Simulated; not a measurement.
# NiS2 (Vaesite): convergence and level of theory in optics

Aim: to see which settings the spectrum of NiS2 (Vaesite) depends on, and what each costs.

Main program and level: unnamed code; DFT, PBEsol+U, plane-wave PAW, default files, scalar-relativistic, independent-particle optical response without local fields.

## (1) The structure

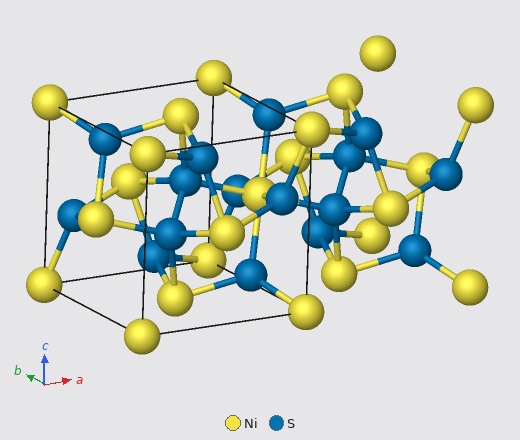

The starting structure, seen slightly off an axis (nickel yellow, sulfur blue). 2×1×1 cells are drawn. Bonds to atoms that aren't drawn are left out. Some periodic images of atoms are drawn too.

## (2) Spectrum

The spectrum is a sum over vertical transitions between filled and empty bands at the fixed density, so many empty bands are needed.

File input.yaml:

```yaml
crystal:
  lattice:
    - [5.6873, 0.0, 0.0]
    - [0.0, 5.6873, 0.0]
    - [0.0, 0.0, 5.6873]
  atoms:
    - { symbol: Ni, position: [0.0, 0.5, 0.5], spin: 1.0 }
    - { symbol: Ni, position: [0.5, 0.5, 0.0], spin: -1.0 }
    - { symbol: Ni, position: [0.5, 0.0, 0.5], spin: 1.0 }
    - { symbol: Ni, position: [0.0, 0.0, 0.0], spin: -1.0 }
    - { symbol: S, position: [0.3955, 0.1045, 0.8955] }
    - { symbol: S, position: [0.1045, 0.8955, 0.3955] }
    - { symbol: S, position: [0.8955, 0.3955, 0.1045] }
    - { symbol: S, position: [0.6045, 0.6045, 0.6045] }
    - { symbol: S, position: [0.6045, 0.8955, 0.1045] }
    - { symbol: S, position: [0.8955, 0.1045, 0.6045] }
    - { symbol: S, position: [0.1045, 0.6045, 0.8955] }
    - { symbol: S, position: [0.3955, 0.3955, 0.3955] }
magnetization:
  spin_polarized: true
kpoints:
  mp_grid: { grid: [4, 4, 4] }
scf:
  occupations: { method: gaussian, width: 0.02 }
hamiltonian:
  xc: pbesol
  pseudopotentials: { kind: paw }
  hubbard: [{ species: Ni, l: d, u_eff: 6.2 }]
output:
  optics:
    e_range: [0, 12]
    de: 0.05
    sigma: 0.1
    nscf_kmesh: { grid: [4, 4, 4] }
    bands: { spectra_wanted_up_to: 12 }
```

On the command line:

```console
dft run input.yaml --threads 8 --pin off --max-ram 16384MiB --backend cpu --events-out ev --progress --plain --runs-dir out
```

Numbers of over 12 decimals in the logs are rounded to 6 here.

Log:

```text
[...]
Crystal: 12 atoms, lattice volume = 183.958 Å³
Basis set: ecut = 420 eV, 3695 PW (Γ)
Bands: 75, of which v1, the nominal top of the filled ones, is band 60 counted from 1 (59 counted from 0)
[...]
Space group: P21/c (ITA 14), of the structure as read, at distance tolerance 5.7e-5 Å
[...]
k-points: 30 of 64
[...]
preconditioner: auto → Resta (q_TF=auto, 2.541 Å⁻¹)  ε∞=8.9  [insulator: Δε(μ)=0.033 eV  Ē_g=9.152 eV  σ=0.020 eV  W_gap=0.69  n_scr=56 (ndim 8)  ℏωp=25.7 eV  f_vac=0.000  D(μ)=3.65/eV (n_scr^D=18)  ε∞_Penn≈8.9]
[...]
SCF 1 converged in 29 iterations: F = -30294.400816 eV  dr2 = 6.45e-12
[...]
SCF converged after 29 iterations
Magnetization: 0.0000 μB (60.0000 up, 60.0000 down)
[...]
Free energy (F): -30294.400816 eV
[...]
Fermi energy:    11.187969 eV
[...]
(head of the table of spectra)
# eps_inf(xx yy zz) = 11.731752 11.360527 11.670198
# eps_inf_bands = all
# eps_inf_summed_bands(xx yy zz) = 11.629271 11.257963 11.567699
# eps_inf_completed(xx yy zz) = 11.731752 11.360527 11.670198
# k_sum = mesh_cells
# eps2_relative_error = 0.0004
# eps_inf_relative_error = 0.0039
# f_sum_n_eff(xx yy zz) = 56.192593 56.184271 56.156040 of n_electrons = 120.000000
# f_sum_n_eff_momentum_only(xx yy zz) = 61.575899 61.560685 61.616904
# n_bands = 118
# n_bands_set_by = photon_energy
# valid_up_to_ev = 17.760384
# evaluated_top_ev = 124.600000
# all_electron_strengths = true
# band_completion = completed
# lanczos_steps = 8
# wanted_up_to_ev = 12.000000
# change_inside_cells = 0.0002 (estimated)
```

Wall time 5.7 min (8 threads of Arm Neoverse V1, shared host); peak memory 5.9 GiB.

This step gave:

* absolute magnetization: 6.775 μB
* electronic dielectric constant ε∞, mean over x, y and z (by symmetry where fewer were run): 11.59
* absorption onset, first axis (α over 10⁴ cm⁻¹, or the direct gap if that lies higher): 0.8348 eV
* main peak of Im epsilon, first axis: 6.816 eV
* photocurrent from vertical transitions in a film 500 nm thick on a perfect mirror (two passes), AM1.5G, no front reflection, all carriers collected: 52.23 mA/cm²
* least direct gap on the mesh: 0.5165 eV
* bands summed: 118
* spectra valid up to: 17.76 eV
* program's estimate of the k-sum error in Im epsilon: 0.04 %
* electrons in the f-sum: 56.19

The Im ε has structure finer than the step of the table below, so its rows give means over 0.5 eV, whole bins alone (the curve runs from 0 to 12 eV). Peaks (eV: height): E ∥ x 2.00: 10.5, 3.50: 12.1, 6.80: 12.1; E ∥ y 2.05: 10.2, 3.40: 11.6, 6.75: 12.8; E ∥ z 2.60: 14.5, 6.40: 12.3.

Im ε against photon energy; means over each step:

| photon energy (eV) | E ∥ x | E ∥ y | E ∥ z |
| --- | --- | --- | --- |
| 0.5 | 0.156 | 0.339 | 0.105 |
| 1.0 | 1.21 | 0.396 | 0.420 |
| 1.5 | 1.80 | 0.751 | 0.846 |
| 2.0 | 8.21 | 7.70 | 6.65 |
| 2.5 | 7.44 | 8.03 | 12.7 |
| 3.0 | 8.05 | 8.83 | 12.5 |
| 3.5 | 10.9 | 10.6 | 8.39 |
| 4.0 | 7.12 | 6.30 | 5.04 |
| 4.5 | 5.85 | 5.73 | 5.37 |
| 5.0 | 6.98 | 6.87 | 5.87 |
| 5.5 | 6.81 | 6.84 | 6.43 |
| 6.0 | 9.20 | 9.36 | 9.95 |
| 6.5 | 10.9 | 11.9 | 11.8 |
| 7.0 | 11.2 | 11.4 | 10.5 |
| 7.5 | 8.87 | 8.64 | 8.66 |
| 8.0 | 7.77 | 7.69 | 8.12 |
| 8.5 | 7.66 | 7.12 | 7.64 |
| 9.0 | 7.08 | 7.13 | 7.14 |
| 9.5 | 6.09 | 6.27 | 5.85 |
| 10.0 | 4.65 | 4.80 | 4.72 |
| 10.5 | 3.88 | 4.05 | 4.00 |
| 11.0 | 3.26 | 3.28 | 3.30 |
| 11.5 | 2.96 | 2.77 | 2.85 |

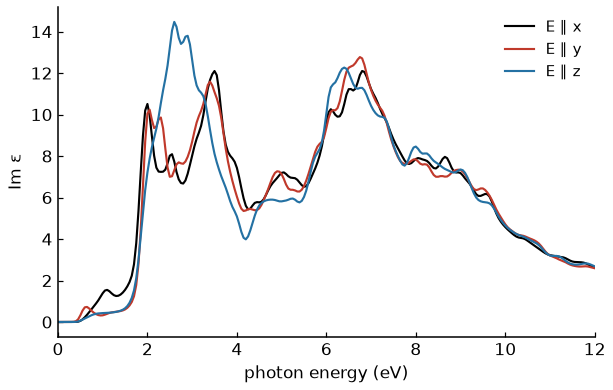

Im ε against photon energy.

## (3) Functional r2SCAN

The geometry of step 2 again, with the functional and the cutoff changed.

One rung up from the GGA: a meta-GGA.

This step: DFT, r2SCAN+U, plane-wave PAW, default files, scalar-relativistic, independent-particle optical response without local fields.

input.yaml, as its differences from that of step 2:

```diff
@@ -25,3 +25,3 @@
 hamiltonian:
-  xc: pbesol
+  xc: r2scan
   pseudopotentials: { kind: paw }
```

Total energies of two functionals don't compare. The cutoff isn't typed and follows the default for these files.

Log:

```text
[...]
Crystal: 12 atoms, lattice volume = 183.958 Å³
Basis set: ecut = 500 eV, 4697 PW (Γ), exchange–correlation on 180×180×180 points (64 copies of the dense FFT grid, shifted against one another)
Bands: 75, of which v1, the nominal top of the filled ones, is band 60 counted from 1 (59 counted from 0)
[...]
k-points: 30 of 64
[...]
SCF 1 converged in 37 iterations: F = -30626.709775 eV  dr2 = 1.41e-12
[...]
k-points: 36 of 64
[...]
SCF converged after 37 iterations
Magnetization: 0.0000 μB (60.0000 up, 60.0000 down)
[...]
Free energy (F): -30626.709775 eV
[...]
Fermi energy:    11.543405 eV
[...]
(head of the table of spectra)
# eps_inf(xx yy zz) = 7.905069 7.830691 7.893136
# eps_inf_bands = all
# eps_inf_summed_bands(xx yy zz) = 7.810910 7.736444 7.798950
# eps_inf_completed(xx yy zz) = 7.905069 7.830691 7.893136
# k_sum = mesh_cells
# eps2_relative_error = 0.0004
# eps_inf_relative_error = 0.0044
# f_sum_n_eff(xx yy zz) = 59.103972 59.098060 59.087974 of n_electrons = 120.000000
# f_sum_n_eff_momentum_only(xx yy zz) = 58.814271 58.806488 58.829564
# n_bands = 118
# n_bands_set_by = photon_energy
# valid_up_to_ev = 18.998470
# evaluated_top_ev = 131.000000
# all_electron_strengths = true
# band_completion = completed
# lanczos_steps = 7
# wanted_up_to_ev = 12.000000
# change_inside_cells = 0.0001 (estimated)
```

The job ended after 9.8 min (8 threads; peak memory 7 GiB; 74 min of CPU time).

Numbers from this step:

- absolute magnetization: 7.489 μB
- electronic dielectric constant ε∞, mean over x, y and z (by symmetry where fewer were run): 7.876
- absorption onset, first axis (α over 10⁴ cm⁻¹, or the direct gap if that lies higher): 1.603 eV
- main peak of Im epsilon, first axis: 7.428 eV
- photocurrent from vertical transitions in a film 500 nm thick on a perfect mirror (two passes), AM1.5G, no front reflection, all carriers collected: 19.10 mA/cm²
- least direct gap on the mesh: 1.594 eV
- spectra valid up to: 19.00 eV
- electrons in the f-sum: 59.10

The Im ε, E ∥ x has structure finer than the step of the table below, so its rows give means over 1 eV, whole bins alone (the curve runs from 0 to 12 eV). Peaks (eV: height): base run 2.0: 10.5, 3.5: 12.1, 6.8: 12.1; functional r2SCAN 4.7: 8.01, 7.5: 11.3.

The runs together, line E ∥ x. Table of Im ε, E ∥ x by photon energy; means over each step:

| photon energy (eV) | base run | functional r2SCAN |
| --- | --- | --- |
| 1 | 1.02 | 0.00205 |
| 2 | 6.53 | 0.422 |
| 3 | 8.71 | 3.06 |
| 4 | 7.61 | 5.94 |
| 5 | 6.70 | 6.47 |
| 6 | 8.92 | 7.29 |
| 7 | 10.8 | 10.9 |
| 8 | 7.84 | 9.49 |
| 9 | 7.04 | 7.77 |
| 10 | 4.83 | 5.73 |
| 11 | 3.32 | 4.10 |

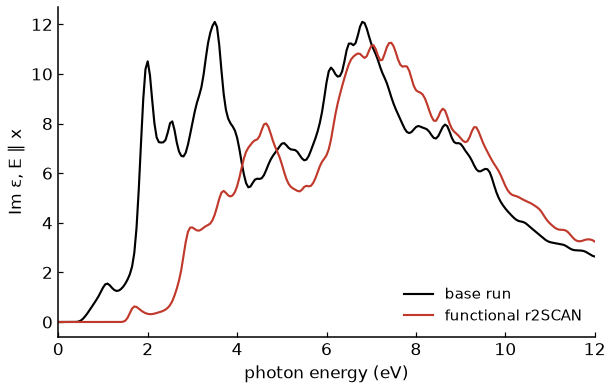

Im ε, E ∥ x, plotted against photon energy.

ε∞ goes from 11.6 to 7.88, the least direct gap goes from 0.516 to 1.59 eV, the onset goes from 0.835 to 1.60 eV and the main peak goes from 6.82 to 7.43 eV, at 1.7 times the base run's time.

## (4) Functional LDA

The cell stays as it is, so only the potential changes with the functional.

This step: DFT, LDA+U, plane-wave PAW, default files, scalar-relativistic, independent-particle optical response without local fields.

input.yaml, as its differences from that of step 3:

```diff
@@ -25,3 +25,3 @@
 hamiltonian:
-  xc: r2scan
+  xc: lda
   pseudopotentials: { kind: paw }
```

Log:

```text
[...]
Crystal: 12 atoms, lattice volume = 183.958 Å³
Basis set: ecut = 420 eV, 3695 PW (Γ)
Bands: 75, of which v1, the nominal top of the filled ones, is band 60 counted from 1 (59 counted from 0)
[...]
k-points: 30 of 64
[...]
SCF 1 converged in 32 iterations: F = -30044.474273 eV  dr2 = 3.54e-12
[...]
SCF converged after 32 iterations
Magnetization: -0.0000 μB (60.0000 up, 60.0000 down)
[...]
Free energy (F): -30044.474273 eV
[...]
Fermi energy:    10.879708 eV
[...]
(head of the table of spectra)
# eps_inf(xx yy zz) = 14.235096 14.050957 13.955466
# eps_inf_bands = all
# eps_inf_summed_bands(xx yy zz) = 14.133546 13.949274 13.853895
# eps_inf_completed(xx yy zz) = 14.235096 14.050957 13.955466
# k_sum = mesh_cells
# eps2_relative_error = 0.0035
# eps_inf_relative_error = 0.0076
# f_sum_n_eff(xx yy zz) = 56.104118 56.091884 56.066004 of n_electrons = 120.000000
# f_sum_n_eff_momentum_only(xx yy zz) = 61.954448 61.934515 62.004256
# n_bands = 120
# n_bands_set_by = photon_energy
# valid_up_to_ev = 17.943868
# evaluated_top_ev = 124.650000
# all_electron_strengths = true
# band_completion = completed
# lanczos_steps = 7
# wanted_up_to_ev = 12.000000
# change_inside_cells = 0.0002 (estimated)
```

Elapsed: 5.9 min, on 8 threads; peak memory 5.9 GiB.

Read-outs, printed or worked out from the files:

```
absolute magnetization                                                                                                                              : 6.468 μB
electronic dielectric constant ε∞, mean over x, y and z (by symmetry where fewer were run)                                                          : 14.08
absorption onset, first axis (α over 10⁴ cm⁻¹, or the direct gap if that lies higher)                                                               : 0.4824 eV
main peak of Im epsilon, first axis                                                                                                                 : 1.731 eV
photocurrent from vertical transitions in a film 500 nm thick on a perfect mirror (two passes), AM1.5G, no front reflection, all carriers collected : 60.26 mA/cm²
least direct gap on the mesh                                                                                                                        : 0.1886 eV
bands summed                                                                                                                                        : 120
spectra valid up to                                                                                                                                 : 17.94 eV
program's estimate of the k-sum error in Im epsilon                                                                                                 : 0.35 %
electrons in the f-sum                                                                                                                              : 56.10
```

The Im ε, E ∥ x has structure finer than the step of the table below, so its rows give means over 0.5 eV, whole bins alone (the curve runs from 0 to 12 eV). Peaks (eV: height): base run 2.00: 10.5, 3.50: 12.1, 6.80: 12.1; functional LDA 1.75: 13.6, 2.30: 9.77, 3.30: 12.4, 4.80: 7.77, 6.70: 12.2.

The runs together, line E ∥ x. Table of Im ε, E ∥ x by photon energy; means over each step:

| photon energy (eV) | base run | functional LDA |
| --- | --- | --- |
| 0.5 | 0.156 | 1.44 |
| 1.0 | 1.21 | 1.97 |
| 1.5 | 1.80 | 6.76 |
| 2.0 | 8.21 | 9.54 |
| 2.5 | 7.44 | 8.19 |
| 3.0 | 8.05 | 10.2 |
| 3.5 | 10.9 | 9.95 |
| 4.0 | 7.12 | 6.59 |
| 4.5 | 5.85 | 6.15 |
| 5.0 | 6.98 | 6.80 |
| 5.5 | 6.81 | 6.12 |
| 6.0 | 9.20 | 9.04 |
| 6.5 | 10.9 | 10.9 |
| 7.0 | 11.2 | 10.4 |
| 7.5 | 8.87 | 8.49 |
| 8.0 | 7.77 | 7.67 |
| 8.5 | 7.66 | 7.43 |
| 9.0 | 7.08 | 7.14 |
| 9.5 | 6.09 | 6.01 |
| 10.0 | 4.65 | 4.46 |
| 10.5 | 3.88 | 3.77 |
| 11.0 | 3.26 | 3.20 |
| 11.5 | 2.96 | 2.98 |

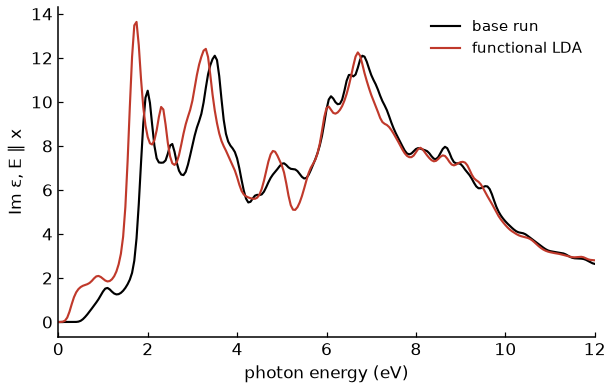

Im ε, E ∥ x against photon energy.

ε∞ goes from 11.6 to 14.1, the least direct gap goes from 0.516 to 0.189 eV, the onset goes from 0.835 to 0.482 eV and the main peak, at 6.82 eV before, now lies at 1.73 eV (another peak of like height takes the lead), at about the same cost.

## (5) No Hubbard U

A Hubbard U on the d or f shell pushes filled and empty states of that shell apart.

This step: DFT, PBEsol, plane-wave PAW, default files, scalar-relativistic, independent-particle optical response without local fields.

input.yaml, as its differences from that of step 4:

```diff
@@ -25,5 +25,4 @@
 hamiltonian:
-  xc: lda
+  xc: pbesol
   pseudopotentials: { kind: paw }
-  hubbard: [{ species: Ni, l: d, u_eff: 6.2 }]
 output:
```

Log:

```text
[...]
Crystal: 12 atoms, lattice volume = 183.958 Å³
Basis set: ecut = 420 eV, 3695 PW (Γ)
Bands: 75, of which v1, the nominal top of the filled ones, is band 60 counted from 1 (59 counted from 0)
[...]
k-points: 30 of 64
[...]
SCF 1 converged in 18 iterations: F = -30302.961403 eV  dr2 = 3.62e-12
[...]
SCF converged after 18 iterations
Magnetization: -0.0000 μB (60.0000 up, 60.0000 down)
[...]
Free energy (F): -30302.961403 eV
[...]
Fermi energy:    10.690040 eV
[...]
(head of the table of spectra)
# intraband_term = drude
# n_periodic_directions = 3
# eps1_interband_at_0(xx yy zz xy xz yz) = 187.530056 232.998332 178.121638 0.000000 0.000000 0.000094
# eps1_interband_at_0_completed(xx yy zz) = 187.634031 233.102374 178.225871
# k_sum = mesh_cells
# eps2_relative_error = 0.0011
# drude_weight_relative_error = 0.0414
# eps1_interband_at_0_relative_error = 0.0171
# f_sum_interband_n_eff(xx yy zz) = 54.453001 54.579210 54.823953
# f_sum_interband_n_eff_momentum_only(xx yy zz) = 61.640342 61.707130 61.921502
# fermi_ev = 10.667482
# fermi_mp_grid = 4 4 4
# fermi_mp_shift = 0 0 0
# occupation_method = gaussian
# smearing_width_ev = 2e-2
# drude_damping_ev = 0e0
# drude_plasma_energy_squared_ev2(xx yy zz xy xz yz) = 9.683450 8.694411 6.430815 0.000000 0.000000 0.000049
# drude_plasma_energy_ev(xx yy zz) = 3.111824 2.948629 2.535905
# f_sum_intraband_n_eff(xx yy zz) = 1.291915 1.159963 0.857966
# f_sum_n_eff(xx yy zz) = 55.744916 55.739173 55.681919 of n_electrons = 120.000000
```

Run time: 12 min. Hardware: 8 threads; peak memory 5.5 GiB; 81 min of CPU time.

Read-outs, printed or worked out from the files:

| Quantity | Value |
| --- | --- |
| absolute magnetization | 2.783 μB |
| main peak of the optical conductivity above 1 eV, first axis | 6.944 eV |
| Drude plasma energy, first axis | 3.112 eV |
| bands summed | 122 |
| spectra valid up to | 18.96 eV |
| program's estimate of the k-sum error in Im epsilon | 0.11 % |
| electrons in the f-sum | 55.74 |

The runs together, line E ∥ x. Table of Im ε, E ∥ x by photon energy; read off at these points:

| photon energy (eV) | base run | no Hubbard U |
| --- | --- | --- |
| 0.0 | 0 | - |
| 1.0 | 1.39 | 13.9 |
| 2.0 | 10.5 | 12.1 |
| 2.2 | 7.44 | 14.0 |
| 3.0 | 8.03 | 10.8 |
| 3.5 | 12.1 | 5.54 |
| 4.0 | 7.43 | 6.07 |
| 5.0 | 7.19 | 6.29 |
| 6.0 | 9.66 | 4.91 |
| 6.8 | 12.1 | 11.3 |
| 7.0 | 11.2 | 11.6 |
| 8.0 | 7.86 | 8.25 |
| 9.0 | 7.18 | 5.12 |
| 10.0 | 4.58 | 4.10 |
| 11.0 | 3.22 | 3.41 |
| 12.0 | 2.64 | 2.76 |

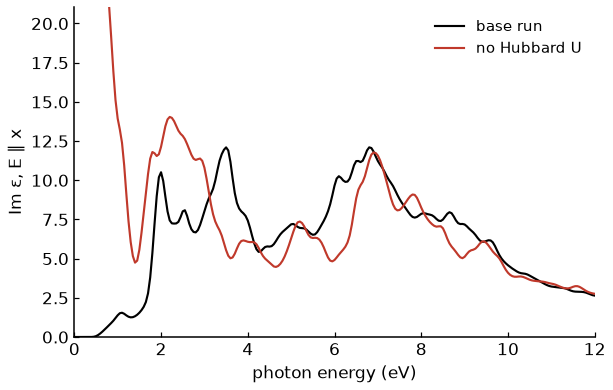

Im ε, E ∥ x, plotted against photon energy.

## (6) Norm-conserving files

Norm-conserving potentials need a higher cutoff and treat the core region otherwise than PAW, so they check the potentials.

This step: DFT, PBEsol+U, plane waves, norm-conserving files, scalar-relativistic, independent-particle optical response without local fields.

input.yaml, as its differences from that of step 5:

```diff
@@ -26,3 +26,4 @@
   xc: pbesol
-  pseudopotentials: { kind: paw }
+  pseudopotentials: { kind: nc }
+  hubbard: [{ species: Ni, l: d, u_eff: 6.2 }]
 output:
```

Log:

```text
[...]
Crystal: 12 atoms, lattice volume = 183.958 Å³
Basis set: ecut = 1333.357926 eV, 20341 PW (Γ)
Bands: 75, of which v1, the nominal top of the filled ones, is band 60 counted from 1 (59 counted from 0)
[...]
k-points: 30 of 64
[...]
SCF 1 converged in 26 iterations: F = -20641.695549 eV  dr2 = 2.43e-8
[...]
SCF converged after 26 iterations
Magnetization: 0.0000 μB (60.0000 up, 60.0000 down)
[...]
Free energy (F): -20641.695549 eV
[...]
Fermi energy:    11.281927 eV
[...]
(head of the table of spectra)
# eps_inf(xx yy zz) = 11.782778 11.409615 11.732003
# eps_inf_bands = all
# eps_inf_summed_bands(xx yy zz) = 11.682496 11.309258 11.631705
# eps_inf_completed(xx yy zz) = 11.782778 11.409615 11.732003
# k_sum = mesh_cells
# eps2_relative_error = 0.0005
# eps_inf_relative_error = 0.0040
# f_sum_n_eff(xx yy zz) = 56.614755 56.605026 56.573920 of n_electrons = 120.000000
# f_sum_n_eff_momentum_only(xx yy zz) = 76.442414 76.420650 76.359272
# n_bands = 119
# n_bands_set_by = photon_energy
# valid_up_to_ev = 17.950192
# evaluated_top_ev = 124.650000
# band_completion = completed
# lanczos_steps = 14
# wanted_up_to_ev = 12.000000
# change_inside_cells = 0.0002 (estimated)
```

Wall time 13 min (8 threads); peak memory 12 GiB; 1.6 h of CPU time.

This step gave:

| Quantity | Value |
| --- | --- |
| absolute magnetization | 6.770 μB |
| electronic dielectric constant ε∞, mean over x, y and z (by symmetry where fewer were run) | 11.64 |
| absorption onset, first axis (α over 10⁴ cm⁻¹, or the direct gap if that lies higher) | 0.8335 eV |
| main peak of Im epsilon, first axis | 6.809 eV |
| photocurrent from vertical transitions in a film 500 nm thick on a perfect mirror (two passes), AM1.5G, no front reflection, all carriers collected | 52.35 mA/cm² |
| least direct gap on the mesh | 0.5025 eV |
| bands summed | 119 |
| spectra valid up to | 17.95 eV |
| program's estimate of the k-sum error in Im epsilon | 0.05 % |
| electrons in the f-sum | 56.61 |

The Im ε, E ∥ x has structure finer than the step of the table below, so its rows give means over 1 eV, whole bins alone (the curve runs from 0 to 12 eV). Peaks (eV: height): base run 2.0: 10.5, 3.5: 12.1, 6.8: 12.1; norm-conserving files 2.0: 10.6, 3.5: 11.9, 6.8: 12.1.

The runs together, line E ∥ x. The Im ε, E ∥ x by photon energy; means over each step:

| photon energy (eV) | base run | norm-conserving files |
| --- | --- | --- |
| 1 | 1.02 | 1.02 |
| 2 | 6.53 | 6.65 |
| 3 | 8.71 | 8.87 |
| 4 | 7.61 | 7.45 |
| 5 | 6.70 | 6.62 |
| 6 | 8.92 | 8.87 |
| 7 | 10.8 | 10.8 |
| 8 | 7.84 | 7.85 |
| 9 | 7.04 | 7.05 |
| 10 | 4.83 | 4.88 |
| 11 | 3.32 | 3.36 |

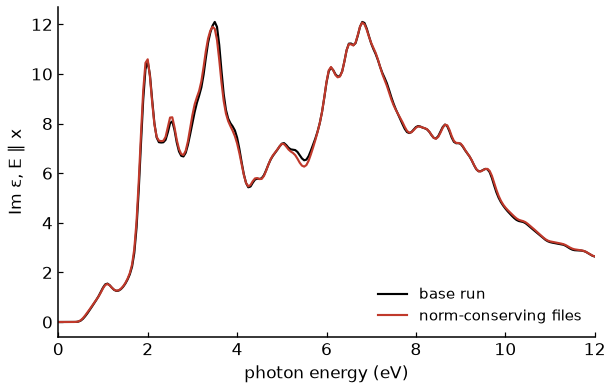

Im ε, E ∥ x against photon energy.

ε∞ stays at 11.6, the least direct gap goes from 0.516 to 0.502 eV, the onset hardly moves (0.8348 to 0.8335 eV) and the main peak hardly moves (6.816 to 6.809 eV), at 2.3 times the base run's time.

## (7) Outcome

```yaml
electronic_dielectric_constant_eps_infinity_mean_over_x_y_and_z_by_symmetry_where_fewer_were_run_independent_particles: 11.6
absorption_onset_first_axis_alpha_over_1e4_cm_minus1_or_the_direct_gap_if_that_lies_higher: 0.835 eV
main_peak_of_im_epsilon_first_axis: 6.82 eV
photocurrent_from_vertical_transitions_in_a_film_500_nm_thick_on_a_perfect_mirror_two_passes_am1p5g_no_front_reflection_all_carriers_collected: 52.2 mA/cm²
```

In words: ε∞ moves most in “functional r2SCAN” (-32 %) and “functional LDA” (+22 %). It changes by under 1 % in “norm-conserving files”. The absorption coefficient passes 10⁴ cm⁻¹ at 0.83 eV, in the infrared, so it absorbs across the visible. Excitons and phonon-assisted transitions are missing, and so are local fields. In the base run ε includes the program's bounded estimate of what the bands above those summed add. The magnetic state comes from one start and need not be the lowest.

[Logs are printed without paths, hosts, clocks, repeated set-up lines and the standing remarks that a program may print on its own settings, such as how far it seeks lower states.]

[Hosts, paths, dates, database ids (printed as entryN), source tags and the programs' standing remarks are cut or masked in the printed files.]
